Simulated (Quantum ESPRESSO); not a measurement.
# The crystal structure of FeI₂

FeI₂, trigonal, space group P3̄m1 (No. 164); a = 3.838 Å and c = 6.418 Å. This is the relaxed structure, by LDA in Quantum ESPRESSO.

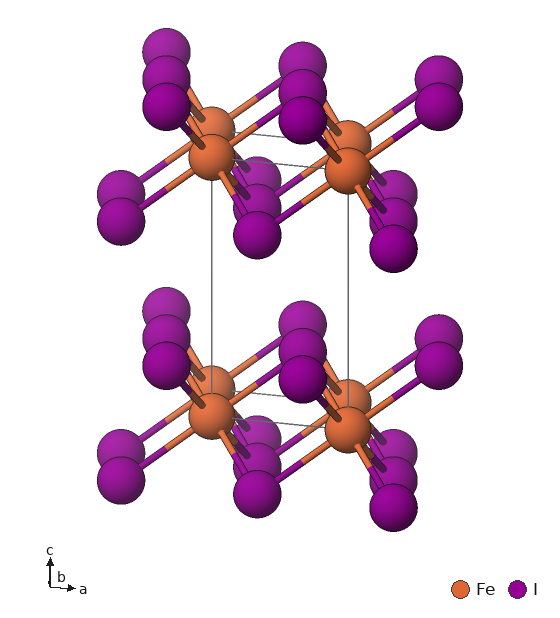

Atoms beyond the cell are drawn where they complete the neighbours of those inside.

**By how many I atoms is Fe surrounded, and in which shape?** Six I, at the corners of a regular octahedron, 2.73 Å away.

**And seen from I: to which atoms is it bound?** To three Fe.

**Which formula do these two numbers give?** Each Fe has 6 bonds to I and each I has 3 to Fe, so there are 6/3 = 2 I for each Fe: FeI₂.

The run (Quantum ESPRESSO's pw.x, cell relaxation, LDA, spin-polarised, FeI2, 6 atoms, k-mesh 9×9×2, cutoff 612.3 eV) took 15 min on 8 MPI ranks of Arm Neoverse V1, shared host.

[This study's Quantum ESPRESSO runs used version 7.5.]
